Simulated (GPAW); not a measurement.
**A GW chain in GPAW: MgSe (F-43m)**

Wanted: ground state, empty states, screening and self-energy for MgSe (F-43m).

Program: GPAW 26.7.0. Level of theory: LDA and many-body steps on it, plane waves. Results are calculated unless marked as measured.

## (1) The starting structure

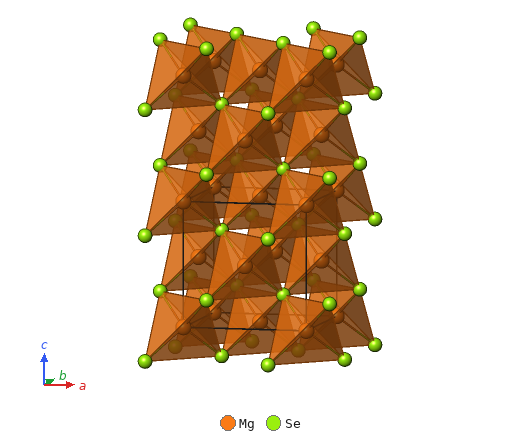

The cell as given, slightly off an axis (magnesium orange, selenium green). 1×1×2 cells are drawn. This picture shows the conventional cell, with its axes. Some periodic images of atoms are drawn too.

The cell and positions are those that the Materials Project relaxed with its own functionals (PBE, PBE+U or r2SCAN), kept fixed. This is not the form that MgSe usually takes at ambient conditions.

## (2) Ground state

This step: GPAW 26.7.0; DFT, LDA, plane waves, PAW.

The ground-state density comes first.

The input, run.py:

```python
import json
import numpy as np
from gpaw.mpi import world
from ase import Atoms
from gpaw import GPAW, PW, FermiDirac

atoms = Atoms(['Mg', 'Se'],
    cell=[[0.0000000000, 2.9689276942, 2.9689276942],
      [2.9689276942, 0.0000000000, 2.9689276942],
      [2.9689276942, 2.9689276942, 0.0000000000]],
    scaled_positions=[[0.0000000000, 0.0000000000, 0.0000000000],
      [0.2500000000, 0.2500000000, 0.2500000000]],
    pbc=(True, True, True))
calc = GPAW(mode=PW(450),
    xc='LDA',
    kpts={'size': (8, 8, 8), 'gamma': True},
    occupations=FermiDirac(0.001),
    nbands=-7,
    convergence={'density': 1e-6, 'bands': -3},
    maxiter=100,
    txt='gs.txt')
atoms.calc = calc
res = {'energy': atoms.get_potential_energy()}
kpts = calc.get_ibz_k_points()
res['kpts'] = kpts
res['eigenvalues'] = [calc.get_eigenvalues(kpt=k) for k in range(len(kpts))]
res['n_electrons'] = calc.get_number_of_electrons()
calc.write('gs.gpw')

if world.rank == 0:
    with open('result.json', 'w') as f:
        json.dump(res, f, default=lambda x: x.tolist())
```

Run with:

```
mpirun -n 4 gpaw python run.py
```

Numbers of over 12 decimals in the logs are rounded to 6 here.

Log:

```text
__  _  _
 | _ |_)|_||  |
 |__||  | ||/\| - 26.7.0

Input parameters:
  mode=PW(ecut=450.000000),
  convergence={'density': 1e-06, 'bands': -3},
  kpts=MonkhorstPack(size=(8, 8, 8), gamma=True),
  maxiter=100,
  nbands=-7,
  occupations=Occupations(name='fermi-dirac', width=0.001, fixmagmom=False),
  xc=XC(name='LDA')
  [... matrices ...]
Diagonalizing LCAO Hamiltonian
Converting LCAO to pw mode

           Se

       Mg

Atoms  # Å, Bohr magnetons
|   | symbol |        x |        y |        z |    initial magnetic moments |
| 0 |     Mg | 0.000000 | 0.000000 | 0.000000 | ( 0.0000,  0.0000,  0.0000) |
| 1 |     Se | 1.484464 | 1.484464 | 1.484464 | ( 0.0000,  0.0000,  0.0000) |

Unit cell  # Å
| periodic |        x |        y |        z |  lengths |    angles |
|      yes | 0.000000 | 2.968928 | 2.968928 | 4.198698 | 60.000000 |
|      yes | 2.968928 | 0.000000 | 2.968928 | 4.198698 | 60.000000 |
|      yes | 2.968928 | 2.968928 | 0.000000 | 4.198698 | 60.000000 |

Number of symmetries: 24
Symmetry operations  # r_c * U_cc + t_c -> r_c
|    | kind |            matrix            |
|  0 |  E   |  1, 0, 0,  0, 1, 0,  0, 0, 1 |
|  1 |  σ   |  1, 0, 0,  0, 0, 1,  0, 1, 0 |
|  2 |  σ   |  1, 0,-1,  0, 1,-1,  0, 0,-1 |
|  3 |  C3  |  1, 0,-1,  0, 0,-1,  0, 1,-1 |
|  4 |  C3  |  1,-1, 0,  0,-1, 1,  0,-1, 0 |
|  5 |  σ   |  1,-1, 0,  0,-1, 0,  0,-1, 1 |
|  6 |  σ   |  0, 1, 0,  1, 0, 0,  0, 0, 1 |
|  7 |  C3  |  0, 1, 0,  0, 0, 1,  1, 0, 0 |
|  8 |  C2  |  0, 1,-1,  1, 0,-1,  0, 0,-1 |
|  9 |  S4  |  0, 1,-1,  0, 0,-1,  1, 0,-1 |
| 10 |  C3  |  0, 0, 1,  1, 0, 0,  0, 1, 0 |
| 11 |  σ   |  0, 0, 1,  0, 1, 0,  1, 0, 0 |
| 12 |  S4  |  0, 0,-1,  1, 0,-1,  0, 1,-1 |
| 13 |  C3  |  0, 0,-1,  0, 1,-1,  1, 0,-1 |
| 14 |  S4  |  0,-1, 1,  1,-1, 0,  0,-1, 0 |
| 15 |  C2  |  0,-1, 1,  0,-1, 0,  1,-1, 0 |
| 16 |  C3  |  0,-1, 0,  1,-1, 0,  0,-1, 1 |
| 17 |  S4  |  0,-1, 0,  0,-1, 1,  1,-1, 0 |
| 18 |  S4  | -1, 1, 0, -1, 0, 1, -1, 0, 0 |
| 19 |  C3  | -1, 1, 0, -1, 0, 0, -1, 0, 1 |
| 20 |  C3  | -1, 0, 1, -1, 1, 0, -1, 0, 0 |
| 21 |  S4  | -1, 0, 1, -1, 0, 0, -1, 1, 0 |
| 22 |  σ   | -1, 0, 0, -1, 1, 0, -1, 0, 1 |
| 23 |  C2  | -1, 0, 0, -1, 0, 1, -1, 1, 0 |

BZ-sampling:
  Number of BZ points: 512
  Number of IBZ points: 29

  Monkhorst-Pack size: [8, 8, 8]
  Monkhorst-Pack shift: [0.0625, 0.0625, 0.0625]

K-points  # in reciprocal-cell coordinates
|     |                                coordinates |     weight |
|   0 | (  0.00000000,   0.00000000,   0.00000000) | 0.00195312 |
|   1 | (  0.12500000,   0.12500000,   0.00000000) | 0.01171875 |
|   2 | (  0.12500000,   0.12500000,   0.12500000) | 0.01562500 |
|   3 | (  0.25000000,   0.12500000,   0.12500000) | 0.02343750 |
|   4 | (  0.25000000,   0.25000000,   0.00000000) | 0.01171875 |
|   5 | (  0.25000000,   0.25000000,   0.12500000) | 0.04687500 |
|   6 | (  0.25000000,   0.25000000,   0.25000000) | 0.01562500 |
|   7 | (  0.37500000,   0.25000000,  -0.37500000) | 0.04687500 |
|   8 | (  0.37500000,   0.25000000,   0.12500000) | 0.04687500 |
|   9 | (  0.37500000,   0.25000000,   0.25000000) | 0.04687500 |
| ... |                                            |            |
|  28 | (  0.50000000,   0.50000000,   0.50000000) | 0.00781250 |

Plane wave coefficients: 1158
Cutoff: 450.000000 eV

Spin-components: 1 (collinear spins)
Bands:           15
Projectors:      10
Spin-degeneracy: 2
Datatype:        complex128

  Storage: CPU
  Wave functions: 7_927_440 bytes (1_981_860 per core)
  Projectors: 11_098_416 bytes (2_774_604 per core)
  [... matrices ...]
Parallelization:
  kpt:    4
  domain: 1
  band:   1

Density:
  Valence electrons: 16.0
  Components: 1
  Grid points: [21 21 21]
  Charge: 0.0  # |e|

Potential:
  Grid points: [21 21 21]

species:
  Mg:
    name:    Magnesium
    Z:       12.0
    valence: 10
    core:    2
    charge:  0.0  # [|e|]
    compensation charges:
      type: gauss
      rc: 0.33  # [Å]
      lmax: 2
    cutoffs:
      filter: 1.86  # [Å]
      core: 0.54  # [Å]
    projectors
    | kind |    occ | energy [eV] | rcut [Å] |
    |   2s |  2.000 |     -79.291 |    1.090 |
    |   3s |  2.000 |      -4.782 |    1.090 |
    |   2p |  6.000 |     -46.725 |    1.085 |
    |   3p |  0.000 |      -1.374 |    1.085 |
    |    d |        |       0.000 |    1.037 |

    Using partial waves for Mg as LCAO basis

  Se:
    name:    Selenium
    Z:       34.0
    valence: 6
    core:    28
    charge:  0.0  # [|e|]
    compensation charges:
      type: gauss
      rc: 0.27  # [Å]
      lmax: 2
    cutoffs:
      filter: 1.77  # [Å]
      core: 2.67  # [Å]
    projectors
    | kind |    occ | energy [eV] | rcut [Å] |
    |   4s |  2.000 |     -17.472 |    0.847 |
    |   4p |  4.000 |      -6.656 |    1.005 |
    |    s |        |       9.739 |    0.847 |
    |    p |        |      20.555 |    1.005 |
    |    d |        |       0.000 |    0.847 |

    Using partial waves for Se as LCAO basis

Reference energy: -71444.403657  # eV

eigensolver:
  PPCG
  Converge bands: -3
  niter=2

density mixing:
  MSR1-Mixer
  Pratt-step length: 0.05
  Maximum mixing coefficient: 0.75
  Old densities: 10
  SVD Regularization: 0.005
  Good broyden scale: 1.0
  Trust region scale: 1.0
  Backstep threshold: 4.0
  History deletion threshold: 6.0
  Fourier metric: weight=20.0, sigma=0.015

occupation numbers:
  Fermi-Dirac:
    width: 0.0010  # eV

poisson solver:
  ecut: 3600.000000  # eV

xc functional:
  name: None

Initialization done in: 0.657 s

convergence criteria:
- Maximum integral of absolute [dens]ity change: 1e-06 electrons / valence electron
- Maximum [total energy] change in last 3 cyles: 0.0005 eV / valence electron
- Maximum integral of absolute [eigenst]ate change: 4e-08 eV^2 / valence electron
maximum number of iterations: 100

SCF iterations
|iter     |     time |      energy | eigst |  dens |
|iter:   1|  |   -8.822614 | +0.74 |       |
|iter:   2|  |   -8.760518 | -0.36 | -1.12 |
|iter:   3|  |   -8.500653 | -1.47 | -1.16 |
|iter:   4|  |   -8.499776 | -3.28 | -1.80 |
|iter:   5|  |   -8.499754c| -4.08 | -2.26 |
|iter:   6|  |   -8.499758c| -5.67 | -3.42 |
|iter:   7|  |   -8.499759c| -6.71 | -3.85 |
|iter:   8|  |   -8.499759c| -7.51c| -4.90 |
|iter:   9|  |   -8.499759c| -7.98c| -5.64 |
|iter:  10|  |   -8.499759c| -8.45c| -6.13c|

Converged in 10 steps
SCF loop duration: 2.129 s (0.213 s/step)
Energy contributions relative to reference atoms: (reference = -71444.403657)
  [... matrices ...]
Energy contributions:
  Kinetic:           9.613692
  Coulomb:          -8.698741
  Zero:             -0.109094
  External:          0.000000
  Xc:               -9.305616
  Entropy:          -0.000000
  Spinorbit:         0.000000
  ----------------------------
  Free energy:      -8.499759
  Extrapolated:     -8.499759

dipole moment: (-11.825783, -11.825783, -11.825783)  # |e|*Ang

Fermi level: 2.582
Eigenvalues  # (at kpt = [0.000, 0.000, 0.000])
| band index |      eig [eV] | occ [0-2] |
|          0 |       -71.979 |     2.000 |
|          1 |       -39.422 |     2.000 |
|          2 |       -39.422 |     2.000 |
|          3 |       -39.422 |     2.000 |
|          4 |        -9.889 |     2.000 |
|          5 |         1.786 |     2.000 |
|          6 |         1.786 |     2.000 |
|          7 |         1.786 |     2.000 |
|          8 |         4.198 |     0.000 |
|          9 |         8.802 |     0.000 |
|         10 |         8.802 |     0.000 |
|         11 |         8.802 |     0.000 |
|         12 |        12.070 |     0.000 |
|         13 |        12.070 |     0.000 |
|         14 |        13.241 |     0.000 |

Gap: 2.412 eV
Transition (v -> c):
  (s=0, k=0, n=7, [0.00, 0.00, 0.00]) -> (s=0, k=0, n=8, [0.00, 0.00, 0.00])
No difference between direct/indirect transitions
# Writing to gs.gpw (mode='')
  [... matrices ...]
```

Wall time 4.3 s (4 MPI ranks of Arm Neoverse V2, shared host); peak memory 0.6 GiB.

Numbers from this step:

- total energy: -8.500 eV
- gap: 2.412 eV
- k of the valence top: 0, 0, 0
- k of the conduction bottom: 0, 0, 0
- least direct gap: 2.412 eV

The gap is direct, at Γ.

## (3) Empty states on the mesh, 4×4×4 mesh, 479 bands

The sums over transitions need many empty states on a uniform mesh; this step solves for them.

The input, run.py:

```python
import json
import numpy as np
from gpaw.mpi import world
from gpaw import GPAW

calc = GPAW('gs.gpw').fixed_density(kpts={'size': (4, 4, 4), 'gamma': True},
    parallel={'domain': 1, 'band': 1},
    txt='nscf.txt')
calc.diagonalize_full_hamiltonian(nbands=479)
calc.write('full.gpw', mode='all')
res = {}
kpts = calc.get_ibz_k_points()
res['kpts'] = kpts
res['eigenvalues'] = [calc.get_eigenvalues(kpt=k) for k in range(len(kpts))]
res['n_electrons'] = calc.get_number_of_electrons()

if world.rank == 0:
    with open('result.json', 'w') as f:
        json.dump(res, f, default=lambda x: x.tolist())
```

Run with:

```
mpirun -n 4 gpaw python run.py
```

Log:

```text
Diagonalizing LCAO Hamiltonian
Converting LCAO to pw mode
convergence criteria:
- Maximum integral of absolute [eigenst]ate change: 4e-08 eV^2 / valence electron
maximum number of iterations: 100

SCF iterations
|iter     |     time |      energy | eigst |  dens |
|iter:   1|  |             | +0.75 |       |
|iter:   2|  |             | -0.38 |       |
|iter:   3|  |             | -1.67 |       |
|iter:   4|  |             | -3.44 |       |
|iter:   5|  |             | -4.67 |       |
|iter:   6|  |             | -6.10 |       |
|iter:   7|  |             | -7.06 |       |
|iter:   8|  |             | -7.90c|       |
SCF steps: 8
  __  _  _
 | _ |_)|_||  |
 |__||  | ||/\| - 26.7.0

Input parameters:
  mode=PW(ecut=450.000000),
  convergence={'density': 1e-06, 'bands': -3},
  gpts=array([21, 21, 21]),
  kpts=MonkhorstPack(size=(4, 4, 4), gamma=True),
  maxiter=100,
  nbands=15,
  occupations=Occupations(name='fermi-dirac', width=0.001, fixmagmom=False),
  parallel={'domain': 1, 'band': 1},
  xc=XC(name='LDA')
Matrix size: 1139x1139
# Writing to full.gpw (mode='all')
  [... matrices ...]

timing:  # [seconds]
  Total: 3.683  # ━━━━━━━━━━━━━━━━━━━━━━━━━━━━━━━━━━━━━━━━━━━━━━━━━━━━━━━━━━━
```

Wall time 6.2 s (4 MPI ranks); peak memory 0.95 GiB; 24 s of CPU time.

Numbers from this step:

```yaml
gap: 2.412 eV
k_of_the_valence_top: 0, 0, 0
k_of_the_conduction_bottom: 0, 0, 0
least_direct_gap: 2.412 eV
k_points_computed: 8
lowest_point_of_the_top_converged_band_above_the_valence_top: 240.1260 eV
```

On this mesh the gap is 2.412 eV.

## (4) Screening and self-energy, 4×4×4 mesh, 218 bands, screening to 150 eV

Now the one-shot GW correction: screening in the RPA, then the self-energy of the levels asked for.

This step: G0W0 on LDA, plane waves, PAW.

The input, run.py:

```python
import json
import numpy as np
from gpaw.mpi import world
from gpaw.response.g0w0 import G0W0

gw = G0W0('full.gpw',
    filename='gw',
    kpts=[0],
    bands=(6, 10),
    ecut=150,
    nbands=218,
    integrate_gamma='WS',
    ppa=True)
gw.calculate()
res = {mode: {k: v for k, v in r.items() if k != 'sigma_eskwn'}
       for mode, r in gw.all_results.items()}

if world.rank == 0:
    with open('result.json', 'w') as f:
        json.dump(res, f, default=lambda x: x.tolist())
```

Run with:

```
mpirun -n 4 gpaw python run.py
```

Log:

```text
Using integrator: PointIntegrator
FrequencyGridDescriptor(from 0.000+0.000j to 0.000+27.211j eV, 2 points)
Nonperiodic BCs:  [False False False]
Using integrator: PointIntegrator
FrequencyGridDescriptor(from 0.000+0.000j to 0.000+27.211j eV, 2 points)
Nonperiodic BCs:  [False False False]
  ___  _ _ _
 |   || | | |
 | | || | | |
 |__ ||_____|
 |___|

BZ k-points: Symmetries present (total): 24

  [... matrices ...]
64 k-points: 4 x 4 x 4 Monkhorst-Pack grid + [1/8,1/8,1/8]
8 k-points in the irreducible part of the Brillouin zone
       k-points in crystal coordinates                weights
   0:     0.00000000    0.00000000    0.00000000          1/64
   1:     0.25000000    0.25000000    0.00000000          6/64
   2:     0.25000000    0.25000000    0.25000000          8/64
   3:     0.50000000    0.25000000   -0.25000000          6/64
   4:     0.50000000    0.25000000    0.25000000         12/64
   5:     0.50000000    0.50000000    0.00000000          3/64
   6:     0.50000000    0.50000000    0.25000000         24/64
   7:     0.50000000    0.50000000    0.50000000          4/64

Distributing spins, k-points and bands (1 x 1 x 4) over 4 processes
Number of blocks: 1

Quasi particle states:
k-points (IBZ indices): [0]
Band range: (6, 10)
  [... matrices ...]
Computational parameters:
Plane wave cut-off: 150 eV
Number of bands: 218
Coulomb cutoff: None
Broadening: 0.1 eV

fxc modes: GW
Kernel: RPA
Using Godby-Needs plasmon-pole approximation:
  Fitting energy: i*E0, E0 = 1.000 Hartree
Summing all q:

Calculating screened Coulomb potential
No Coulomb truncation
FrequencyGridDescriptor(from 0.000+0.000j to 0.000+27.211j eV, 2 points)
Removing empty qpoint cache files...

Calculating chi0 body with:
    Ground state adapter containing:
    Number of spins: 1
    Number of kpoints: 64
    Number of irreducible kpoints: 8
    Number of completely occupied states: 8
    Number of partially occupied states: 8
    Occupied states memory: 1.130493 M / cpu

    Linear response parametrization:
    q_c: [0.0, 0.0, 0.0]
    Number of frequency points: 2
    Planewave cutoff: 150.0
    Number of bands: 218
    Number of planewaves: 229
    Broadening (eta): 1e-06
    comm.size: 4
    kncomm.size: 4
    blockcomm.size: 1

    Memory estimate of potentially large arrays:
        chi0_wGG: 1.600372 M / cpu
Integrating chi0 body.

Symmetries of q_c:
    Direct symmetries (Uq -> q): 24
    Indirect symmetries (TUq -> q): 24
In total 48 allowed symmetries.

  [... matrices ...]
8 groups of equivalent kpoints. 87.5% reduction.

Integral kind: response function
Integrating chi0 head and wings.

Symmetries of q_c:
    Direct symmetries (Uq -> q): 24
    Indirect symmetries (TUq -> q): 24
In total 48 allowed symmetries.

  [... matrices ...]
8 groups of equivalent kpoints. 87.5% reduction.

Integral kind: response function wings

Calculating chi0 body with:
    Ground state adapter containing:
    Number of spins: 1
    Number of kpoints: 64
    Number of irreducible kpoints: 8
    Number of completely occupied states: 8
    Number of partially occupied states: 8
    Occupied states memory: 1.130493 M / cpu

    Linear response parametrization:
[... the further q-points ...]

Results:
f:      Occupation numbers
eps:     KS-eigenvalues [eV]
vxc:     KS vxc [eV]
exx:     Exact exchange [eV]
sigma:   Self-energies [eV]
dsigma:  Self-energy derivatives
Z:       Renormalization factors
qp:      QP-energies [eV]

k-point 0 (0): (0.000, 0.000, 0.000)                GW
band       f     eps     vxc     exx   sigma  dsigma       Z      qp
                                                                   GW
   6   1.000   1.786 -14.868 -17.469   1.484  -0.268   0.789   0.905
   7   1.000   1.786 -14.868 -17.469   1.484  -0.268   0.789   0.906
   8   0.000   4.198 -11.057  -6.891  -3.290  -0.221   0.819   4.915
   9   0.000   8.802 -10.300  -5.319  -4.052  -0.240   0.806   9.552
```

Run time: 39 s. Hardware: 4 MPI ranks; peak memory 1.2 GiB.

This step gave:

```yaml
g0w0_gap_on_the_points_computed: 4.010 eV
least_direct_g0w0_gap_on_the_computed_points: 4.010 eV
z_at_the_valence_top: 0.7888
z_at_the_conduction_bottom: 0.8190
starting_gap_on_the_mesh: 2.412 eV
k_of_the_valence_top: 0, 0, 0
k_of_the_conduction_bottom: 0, 0, 0
```

The gap on the mesh goes from 2.41 eV to 4.01 eV, a correction of +1.60 eV.

Limits: finite bands, cutoff and mesh; no spin-orbit coupling; coarse k mesh. v1 is the top filled band, c1 the lowest empty one. The levels before and after the correction (eV, zero at the valence-band top of each column):

```
           conduction bottom  valence top
Kohn-Sham               2.41         0.00
     G0W0               4.01         0.00
```

```
             level  energy (eV)
Kohn-Sham  Γ v2-v1        0.000
Kohn-Sham     Γ c1        2.412
Kohn-Sham     Γ c2        7.016
     G0W0  Γ v2-v1        0.000
     G0W0     Γ c1        4.010
     G0W0     Γ c2        8.646
```

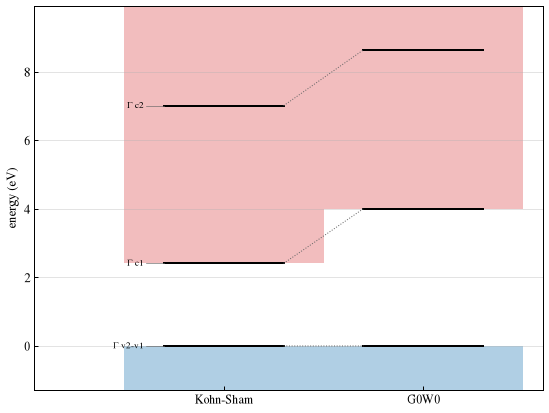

Levels before and after the correction. Shaded: valence and conduction bands.

## (5) Where the time went

Times are wall times on 4 MPI ranks of Arm Neoverse V2, shared host, good to a factor of about two.

```
                     step   time  share  memory (GiB)
             ground state  4.3 s    9 %           0.6
 empty states on the mesh  6.2 s   13 %          0.95
screening and self-energy   39 s   79 %           1.2
```

## (6) Summary of results

| Quantity | Value |
| --- | --- |
| LDA gap | 2.41 eV, direct |
| G0W0 gap on the mesh | 4.01 eV |
| GW settings | 4×4×4 mesh, 218 bands, screening to 150 eV, Godby-Needs plasmon pole |
| known limits | not at the basis limit; no spin-orbit coupling; coarse k mesh |

In words: G0W0 moves the gap on the mesh from 2.41 eV to 4.01 eV (+1.60 eV), with Z of 0.79 and 0.82 at the edges. Only 1 of the mesh's irreducible points was corrected, so a valley elsewhere could overtake. The dearest step here is «screening and self-energy». Bands and cutoff are finite, so the gap is not at the basis limit. The miss can reach some tenths of an eV and take either sign; the mesh is an error of its own. These stock PAW sets were not made for GW; the filled d or f shell of Se lies in the frozen core, which bears on start and correction. In the G0W0 run levels were corrected at 1 k point alone, so a gap called «on the mesh» is the least over those, and an edge elsewhere would be missed. The 4×4×4 mesh is coarse for this cell, which bears on the long-range parts of exchange and screening. The many-body steps are scalar-relativistic: spin-orbit coupling is not in them.

[Paths, hosts, dates, memory and timing lines, banners, echoed tables and standing remarks are left out of the program output.]

[Logs are printed without paths, hosts, clocks, repeated set-up lines and the standing remarks that a program may print on its own settings, such as how far it seeks lower states.]

[Runs of the session that timed out or met a known fault of the program may be left out.]

[Hosts, paths, dates, database ids (printed as entryN), source tags and the programs' standing remarks are cut or masked in the printed files.]
